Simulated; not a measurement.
# Li3Al: single points about a listed cell

A set of self-consistent runs on Li3Al under random distortions, further strains and shifts, swapped elements, distortions that keep the symmetry, other functionals, to map its energy surface near the listed cell.

Program: an electronic-structure code. Level of theory: DFT PBEsol, scalar-relativistic, plane waves, PAW. These are calculated values, not measurements.

2 further runs of the same task are left out: 2 that didn't finish.

## 1. The starting structure

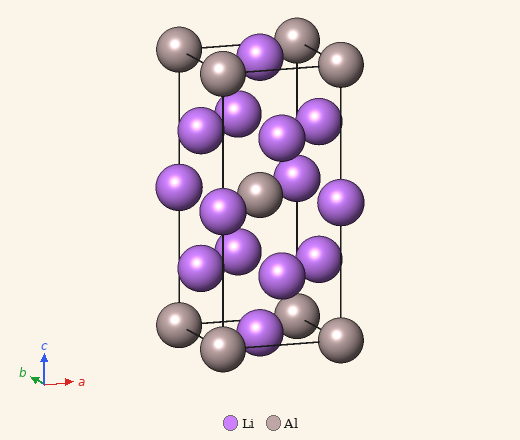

Start, viewed slightly off an axis; lithium purple, aluminium light grey. Atoms on the faces are drawn again on the opposite ones. The cell drawn here is the conventional one.

As a file:

```xyz
4
Lattice="-1.9515 1.9515 4.3677 1.9515 -1.9515 4.3677 1.9515 1.9515 -4.3677" Properties=species:S:1:pos:R:3 pbc="T T T"
Li    0.0000    1.9515    2.1838
Li    1.9515    0.0000    2.1838
Li    0.0000    0.0000    4.3677
Al    0.0000    0.0000    0.0000
```

The structure comes from the Materials Project (structure only).

## 2. Random moves and strain, cell strained

Against the listed cell: strain xx, yy, zz, yz, xz, xy = -3.9, -3.0, -3.4, -0.2, -0.5, +0.0 %; atoms moved by 0.06 Å root mean square, at most 0.08 Å.

Contents of input.yaml:

```yaml
crystal:
  lattice:
    - [-1.8980807861, 1.8856850842, 4.2258330163]
    - [1.8544042512, -1.9029809921, 4.2140458817]
    - [1.896168304, 1.90106851, -4.2335610052]
  atoms:
    - { symbol: Li, position: [0.7566951804, 0.2331852088, 0.4944709548] }
    - { symbol: Li, position: [0.2401267139, 0.7630499611, 0.49458625] }
    - { symbol: Li, position: [0.4988218067, 0.4925984282, -0.0076479147] }
    - { symbol: Al, position: [0.0043588611, 0.0111638398, 0.0185907099] }
basis:
  ecutwfc: 420
kpoints:
  mp_grid: { grid: [12, 12, 14] }
hamiltonian:
  xc: pbesol
scf:
  occupations: { method: gaussian, width: 0.1 }
output:
  forces: true
  stress: true
  eigenvalues: true
```

Launch:

```
$ dft run input.yaml --threads 1 --pin off --max-ram 1331MiB --backend cpu --events-out ev --progress --plain --runs-dir out
```

The log of the run, cut to the lines that bear on the results:

```text
Warning: RAYON_NUM_THREADS=1 ignored (pool sized by the plan → 1); use --threads N
[...]
Pseudopotentials: kind: paw
Pseudopotential: Li, paw, valence charge 3, recommended cutoff 420 eV (normal), Li.paw
Pseudopotential: Al, paw, valence charge 3, recommended cutoff 420 eV (normal), Al.paw
Functional definition: PBEsol
[...]
Crystal: 4 atoms, lattice volume = 59.932 Å³
Basis set: ecut = 420 eV, 1181 PW (Γ), exchange–correlation on 72×72×72 points (8 copies of the dense FFT grid, shifted against one another)
Bands: 10, of which v1, the nominal top of the filled ones, is band 6 counted from 1 (5 counted from 0)
Symmetry: 1 space group operations
Space group: P1 (ITA 1), of the structure as read, at distance tolerance 3.9e-5 Å
k-points: 1012 of 2016 (time reversal used)
[...]
SCF iter   1: F=—  HF=-1133.729490 eV  |F-HF|=—  |Δ(HF+E_count)|=         —  Δρ=2.89e-3  dr2=1.02e-2  ethr=1.77e-3  ⟨swp⟩=5.2  Hψ=61401  notcnv=0
[...]
SCF iter   6: F=-1133.723978 eV  HF=-1133.723978 eV  |F-HF|=1.26e-9  |Δ(HF+E_count)|=   2.86e-8  Δρ=2.32e-6  dr2=4.67e-9  ethr=8.27e-10  ⟨swp⟩=2.5  Hψ=34338  notcnv=0
[...]
SCF converged after 6 iterations
Free energy (F): -1133.723978 eV
[...]
E sigma→0 (E₀):  -1133.720494 eV
Entropy (-TS):   -0.006969 eV (-1.742 meV/atom)
Fermi energy:    3.386781 eV
[...]
--- Forces (eV/Å), atoms counted from 1 ---
  atom   1  Li     0.21899064    -0.16125867    -0.01643420
  atom   2  Li    -0.15171865     0.22631984    -0.11712875
  atom   3  Li     0.21989792     0.06538502     0.03725388
  atom   4  Al    -0.28717059    -0.13044643     0.09631023
[...]
--- Stress (GPa, compression-positive) ---
        3.328947      -0.021937       0.320542
       -0.021937       3.918531       0.080768
        0.320542       0.080768       3.262678
  P = ⅓ Tr σ = 3.5034 GPa (35.034 kbar)
--- Band table (eV; the first three rows and the last of 1012) ---
  k-point 0: bands = ["-41.7558", "-41.6424", "-41.5868", "-3.0269", "2.9707", "5.9771", "6.1677", "6.4378", "7.3722", "7.5168"]
[...]
```

Run time: 59 s. Hardware: 1 thread of an x86-64 CPU, shared host; peak memory 1.1 GiB.

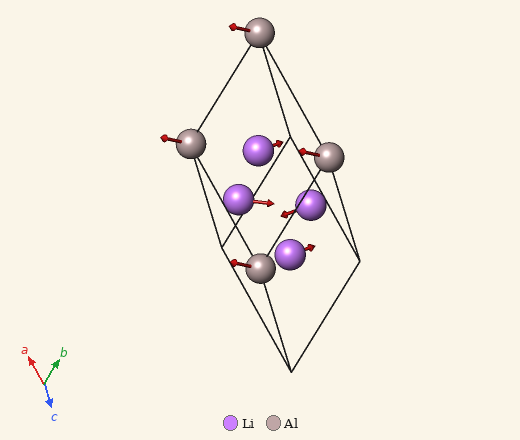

The distorted cell with the forces as red arrows; the longest stands for 0.33 eV/Å.

## 3. A change within a subgroup

Against the listed cell: strain xx, yy, zz, yz, xz, xy = -4.4, -4.4, +4.6, -1.6, -1.6, -3.6 %; atoms moved by 0.10 Å root mean square, at most 0.15 Å.

Contents of input.yaml:

```yaml
crystal:
  lattice:
    - [-2.0069610435, 1.8644881867, 4.5669058422]
    - [1.8644881867, -2.0069610435, 4.5669058422]
    - [1.8653202771, 1.8653202771, -4.6305641751]
  atoms:
    - { symbol: Li, position: [0.7525926884, 0.2419296456, 0.5012436481] }
    - { symbol: Li, position: [0.2419296456, 0.7525926884, 0.5012436481] }
    - { symbol: Li, position: [0.4892045457, 0.4892045457, -0.0429923473] }
    - { symbol: Al, position: [0.0162731202, 0.0162731202, 0.0405050511] }
basis:
  ecutwfc: 420
kpoints:
  mp_grid: { grid: [12, 12, 14] }
hamiltonian:
  xc: pbesol
scf:
  occupations: { method: gaussian, width: 0.1 }
output:
  forces: true
  stress: true
  eigenvalues: true
```

Launch:

```
$ dft run input.yaml --threads 1 --pin off --max-ram 1331MiB --backend cpu --events-out ev --progress --plain --runs-dir out
```

The log of the run, cut to the lines that bear on the results:

```text
Warning: RAYON_NUM_THREADS=1 ignored (pool sized by the plan → 1); use --threads N
[...]
Pseudopotentials: kind: paw
Pseudopotential: Li, paw, valence charge 3, recommended cutoff 420 eV (normal), Li.paw
Pseudopotential: Al, paw, valence charge 3, recommended cutoff 420 eV (normal), Al.paw
Functional definition: PBEsol
[...]
Crystal: 4 atoms, lattice volume = 63.406 Å³
Basis set: ecut = 420 eV, 1247 PW (Γ), FFT grids on a1+a3, a2+a3, −a1−a2−a3, exchange–correlation on 50×50×72 points (8 copies of the dense FFT grid, shifted against one another)
Bands: 10, of which v1, the nominal top of the filled ones, is band 6 counted from 1 (5 counted from 0)
Symmetry: 2 space group operations
Space group: Cm (ITA 8), of the structure as read, at distance tolerance 4.0e-5 Å
k-points: 554 of 2016 (time reversal used)
[...]
SCF iter   1: F=—  HF=-1133.559782 eV  |F-HF|=—  |Δ(HF+E_count)|=         —  Δρ=2.81e-3  dr2=1.01e-2  ethr=1.77e-3  ⟨swp⟩=5.2  Hψ=33881  notcnv=0
[...]
SCF iter   6: F=-1133.554455 eV  HF=-1133.554455 eV  |F-HF|=1.48e-10  |Δ(HF+E_count)|=   2.57e-8  Δρ=2.31e-6  dr2=3.66e-9  ethr=8.33e-10  ⟨swp⟩=4.3  Hψ=20896  notcnv=0
[...]
SCF converged after 6 iterations
Free energy (F): -1133.554455 eV
[...]
E sigma→0 (E₀):  -1133.551997 eV
Entropy (-TS):   -0.004917 eV (-1.229 meV/atom)
Fermi energy:    3.174200 eV
[...]
--- Forces (eV/Å), atoms counted from 1 ---
  atom   1  Li     0.08681100    -0.05771199     0.11879447
  atom   2  Li    -0.05771199     0.08681100     0.11879447
  atom   3  Li     0.75240188     0.75240188    -0.16028909
  atom   4  Al    -0.78149819    -0.78149819    -0.07729998
[...]
--- Stress (GPa, compression-positive) ---
        3.764761       4.945956       0.997200
        4.945956       3.764761       0.997200
        0.997200       0.997200      -1.752922
  P = ⅓ Tr σ = 1.9255 GPa (19.255 kbar)
--- Band table (eV; the first three rows and the last of 554) ---
  k-point 0: bands = ["-42.2192", "-42.1498", "-42.1041", "-3.2134", "2.0717", "5.1316", "5.6163", "6.2548", "7.1042", "7.5290"]
[...]
```

Run time: 35 s. Hardware: 1 thread of an x86-64 CPU, shared host; peak memory 0.75 GiB.

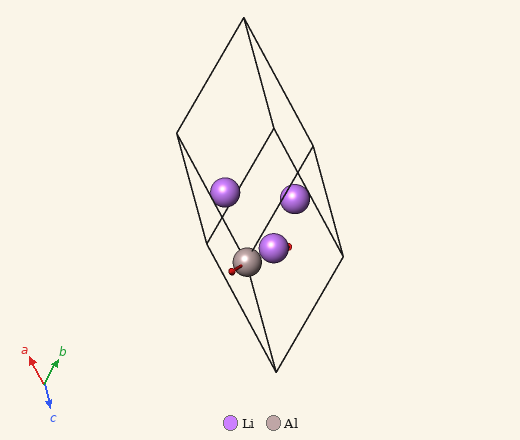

The distorted cell with the forces as red arrows; the longest stands for 1.11 eV/Å.

## 4. Functional and cell changed: LDA

Against the listed cell: strain xx, yy, zz, yz, xz, xy = +0.6, +0.6, +0.6, +0.0, +0.0, +0.0 %.

Contents of input.yaml:

```yaml
crystal:
  lattice:
    - [-1.9634165753, 1.9634165753, 4.3942961763]
    - [1.9634165753, -1.9634165753, 4.3942961763]
    - [1.9634165753, 1.9634165753, -4.3942961763]
  atoms:
    - { symbol: Li, position: [0.75, 0.25, 0.5] }
    - { symbol: Li, position: [0.25, 0.75, 0.5] }
    - { symbol: Li, position: [0.5, 0.5, 0.0] }
    - { symbol: Al, position: [0.0, 0.0, 0.0] }
basis:
  ecutwfc: 420
kpoints:
  mp_grid: { grid: [16, 16, 16] }
hamiltonian:
  xc: lda
scf:
  occupations: { method: gaussian, width: 0.1 }
output:
  forces: true
  stress: true
  eigenvalues: true
  write_density: true
  write_potential: true
  elf: true
  volumetric_format: npy
```

Launch:

```
$ dft run input.yaml --threads 1 --pin off --max-ram 1331MiB --backend cpu --events-out ev --progress --plain --runs-dir out
```

The log of the run, cut to the lines that bear on the results:

```text
Warning: RAYON_NUM_THREADS=1 ignored (pool sized by the plan → 1); use --threads N
[...]
Pseudopotentials: kind: paw
Pseudopotential: Li, paw, valence charge 3, recommended cutoff 420 eV (normal), Li.paw
Pseudopotential: Al, paw, valence charge 3, recommended cutoff 420 eV (normal), Al.paw
Functional definition: SPW92
[...]
Crystal: 4 atoms, lattice volume = 67.760 Å³
Basis set: ecut = 420 eV, 1339 PW (Γ)
Bands: 10, of which v1, the nominal top of the filled ones, is band 6 counted from 1 (5 counted from 0)
Symmetry: 16 space group operations
Space group: I4/mmm (ITA 139), of the structure as read, at distance tolerance 4.1e-5 Å
k-points: 349 of 4096
[...]
SCF iter   1: F=—  HF=-1118.194417 eV  |F-HF|=—  |Δ(HF+E_count)|=         —  Δρ=5.31e-3  dr2=1.74e-2  ethr=1.77e-3  ⟨swp⟩=4.7  Hψ=20779  notcnv=0
[...]
SCF iter   6: F=-1118.175307 eV  HF=-1118.175307 eV  |F-HF|=2.19e-9  |Δ(HF+E_count)|=   1.84e-7  Δρ=3.47e-6  dr2=8.99e-9  ethr=8.33e-10  ⟨swp⟩=8.8  Hψ=21275  notcnv=0
[...]
SCF converged after 6 iterations
Free energy (F): -1118.175307 eV
[...]
E sigma→0 (E₀):  -1118.171910 eV
Entropy (-TS):   -0.006793 eV (-1.698 meV/atom)
Fermi energy:    2.601644 eV
[...]
--- Forces (eV/Å), atoms counted from 1 ---
  atom   1  Li     0.00000000     0.00000000     0.00000000
  atom   2  Li     0.00000000    -0.00000000     0.00000000
  atom   3  Li     0.00000000     0.00000000     0.00000000
  atom   4  Al     0.00000000     0.00000000    -0.00000000
[...]
--- Stress (GPa, compression-positive) ---
       -1.645606       0.000000       0.000000
        0.000000      -1.645606       0.000000
        0.000000      -0.000000      -2.338327
  P = ⅓ Tr σ = -1.8765 GPa (-18.765 kbar)
--- Band table (eV; the first three rows and the last of 349) ---
  k-point 0: bands = ["-42.4178", "-42.3460", "-42.3100", "-3.4910", "2.2622", "5.0081", "5.0081", "5.2421", "6.3999", "6.3999"]
[...]
```

Run time: 18 s. Hardware: 1 thread of an x86-64 CPU, shared host; peak memory 0.54 GiB.

Axes a, b and c in the maps are those of this run's conventional cell (a, b, c = 3.927, 3.927, 8.789 Å).

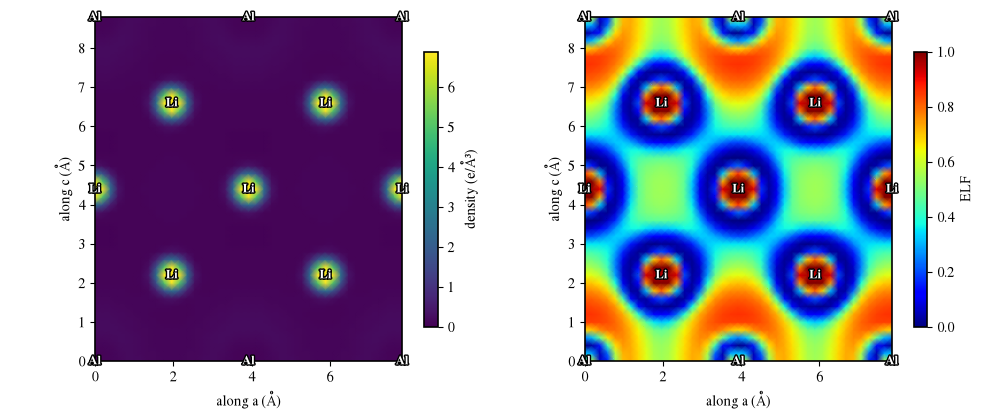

Density (left) and ELF (right) in a lattice plane of the grid's cell (edges 3.93 and 8.79 Å, at 0.000 of the third edge), which holds Li and Al. Only atoms in the plane are labelled; the density scale stops at 6.89 e/Å³. Both are smooth fields of the valence electrons: close to the nuclei they are not physical.

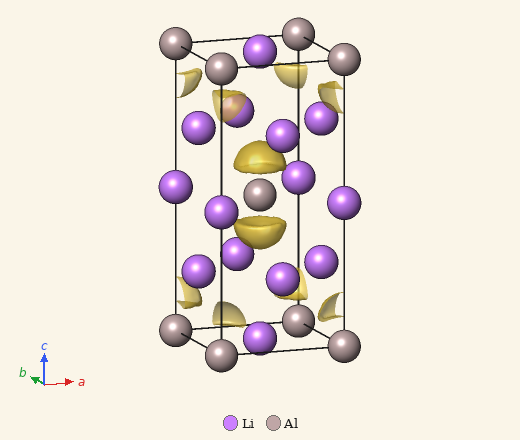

Surface of ELF = 0.80, drawn in one cell.

Maxima of ELF outside the ion cores: 0.86 beside Al, off the lines to its neighbours, 1.2 Å from Al.

## 5. Functional and cell changed: r2SCAN

The change: strain xx, yy, zz, yz, xz, xy = +3.0, +3.0, +3.0, +0.0, +0.0, +0.0 %.

Contents of input.yaml:

```yaml
crystal:
  lattice:
    - [-2.0098430541, 2.0098430541, 4.4982026528]
    - [2.0098430541, -2.0098430541, 4.4982026528]
    - [2.0098430541, 2.0098430541, -4.4982026528]
  atoms:
    - { symbol: Li, position: [0.75, 0.25, 0.5] }
    - { symbol: Li, position: [0.25, 0.75, 0.5] }
    - { symbol: Li, position: [0.5, 0.5, 0.0] }
    - { symbol: Al, position: [0.0, 0.0, 0.0] }
basis:
  ecutwfc: 500
kpoints:
  mp_grid: { grid: [16, 16, 16] }
hamiltonian:
  xc: r2scan
scf:
  occupations: { method: gaussian, width: 0.1 }
output:
  forces: true
  stress: true
  eigenvalues: true
```

Launch:

```
$ dft run input.yaml --threads 1 --pin off --max-ram 1331MiB --backend cpu --events-out ev --progress --plain --runs-dir out
```

The log of the run, cut to the lines that bear on the results:

```text
Warning: RAYON_NUM_THREADS=1 ignored (pool sized by the plan → 1); use --threads N
[...]
Pseudopotentials: kind: paw
Pseudopotential: Li, paw, valence charge 3, recommended cutoff 500 eV (meta_gga), Li.paw
Pseudopotential: Al, paw, valence charge 3, recommended cutoff 500 eV (meta_gga), Al.paw
Functional definition: r2SCAN
[...]
Crystal: 4 atoms, lattice volume = 72.681 Å³
Basis set: ecut = 500 eV, 1865 PW (Γ), exchange–correlation on 160×160×160 points (64 copies of the dense FFT grid, shifted against one another)
Bands: 10, of which v1, the nominal top of the filled ones, is band 6 counted from 1 (5 counted from 0)
Symmetry: 16 space group operations
Space group: I4/mmm (ITA 139), of the structure as read, at distance tolerance 4.2e-5 Å
k-points: 349 of 4096
[...]
SCF converged after 6 iterations
Free energy (F): -1156.059866 eV
[...]
E sigma→0 (E₀):  -1156.056631 eV
Entropy (-TS):   -0.006471 eV (-1.618 meV/atom)
Fermi energy:    2.416626 eV
[...]
--- Forces (eV/Å), atoms counted from 1 ---
  atom   1  Li     0.00000000    -0.00000000     0.00000000
  atom   2  Li     0.00000000     0.00000000     0.00000000
  atom   3  Li     0.00000000    -0.00000000     0.00000000
  atom   4  Al     0.00000000     0.00000000    -0.00000000
[...]
--- Stress (GPa, compression-positive) ---
       -1.282440      -0.000000       0.000000
       -0.000000      -1.282440       0.000000
        0.000000      -0.000000      -2.010050
  P = ⅓ Tr σ = -1.5250 GPa (-15.250 kbar)
--- Band table (eV; the first three rows and the last of 349) ---
  k-point 0: bands = ["-45.2153", "-45.1457", "-45.1193", "-3.9756", "2.1053", "4.9074", "4.9074", "5.0431", "6.5691", "6.5691"]
[...]
```

Wall time 45 s (1 thread of an x86-64 CPU, shared host); peak memory 0.92 GiB.

## 6. Substitution of an element, cell strained: Li → Cs, first probe

Against the listed cell: Cs takes all sites of Li, and lengths are scaled by 1.413 as a first guess of the size; strain xx, yy, zz, yz, xz, xy = -0.2, -0.2, +5.8, +0.0, +0.0, +0.0 %.

Contents of input.yaml:

```yaml
crystal:
  lattice:
    - [-2.7524093627, 2.7524093627, 6.5305419117]
    - [2.7524093627, -2.7524093627, 6.5305419117]
    - [2.7524093627, 2.7524093627, -6.5305419117]
  atoms:
    - { symbol: Cs, position: [0.75, 0.25, 0.5] }
    - { symbol: Cs, position: [0.25, 0.75, 0.5] }
    - { symbol: Cs, position: [0.5, 0.5, 0.0] }
    - { symbol: Al, position: [0.0, 0.0, 0.0] }
basis:
  ecutwfc: 420
kpoints:
  mp_grid: { grid: [6, 6, 6] }
hamiltonian:
  xc: pbesol
scf:
  occupations: { method: gaussian, width: 0.1 }
output:
  forces: true
  stress: true
  eigenvalues: true
```

Launch:

```
$ dft run input.yaml --threads 1 --pin off --max-ram 1331MiB --backend cpu --events-out ev --progress --plain --runs-dir out
```

The log of the run, cut to the lines that bear on the results:

```text
Warning: RAYON_NUM_THREADS=1 ignored (pool sized by the plan → 1); use --threads N
[...]
Pseudopotentials: kind: paw
Pseudopotential: Cs, paw, valence charge 9, recommended cutoff 420 eV (normal), Cs.paw
Pseudopotential: Al, paw, valence charge 3, recommended cutoff 420 eV (normal), Al.paw
Functional definition: PBEsol
[...]
Crystal: 4 atoms, lattice volume = 197.895 Å³
Basis set: ecut = 420 eV, 3821 PW (Γ), exchange–correlation on 108×108×108 points (8 copies of the dense FFT grid, shifted against one another)
Bands: 19, of which v1, the nominal top of the filled ones, is band 15 counted from 1 (14 counted from 0)
Symmetry: 16 space group operations
Space group: I4/mmm (ITA 139), of the structure as read, at distance tolerance 5.8e-5 Å
k-points: 30 of 216
[...]
SCF iter   1: F=—  HF=-17280.301011 eV  |F-HF|=—  |Δ(HF+E_count)|=         —  Δρ=3.05e-3  dr2=5.17e-2  ethr=1.77e-3  ⟨swp⟩=7.0  Hψ=3175  notcnv=0
[...]
SCF converged after 7 iterations
Free energy (F): -17280.287587 eV
[...]
E sigma→0 (E₀):  -17280.278435 eV
Entropy (-TS):   -0.018303 eV (-4.576 meV/atom)
Fermi energy:    5.628841 eV
[...]
--- Forces (eV/Å), atoms counted from 1 ---
  atom   1  Cs     0.00000000    -0.00000000     0.00000000
  atom   2  Cs    -0.00000000     0.00000000    -0.00000000
  atom   3  Cs     0.00000000    -0.00000000     0.00000000
  atom   4  Al    -0.00000000    -0.00000000    -0.00000000
[...]
--- Stress (GPa, compression-positive) ---
        1.044543      -0.000000       0.000000
       -0.000000       1.044543       0.000000
        0.000000       0.000000       0.026297
  P = ⅓ Tr σ = 0.7051 GPa (7.051 kbar)
--- Band table (eV; the first three rows and the last of 30) ---
  k-point 0: bands = ["-17.9901", "-17.7231", "-17.5679", "-5.2675", "-5.2675", "-5.1822", "-4.4382", "-4.4063", "-4.4063", "-4.1892", "-4.1393", "-4.1393", "1.0725", "5.0670", "5.1080", "6.1823", "6.1823", "6.8933", "7.1443"]
[...]
```

Run time: 12 s. Hardware: 1 thread of an x86-64 CPU, shared host; peak memory 0.56 GiB.

(Part 1 of 2 ends here.)
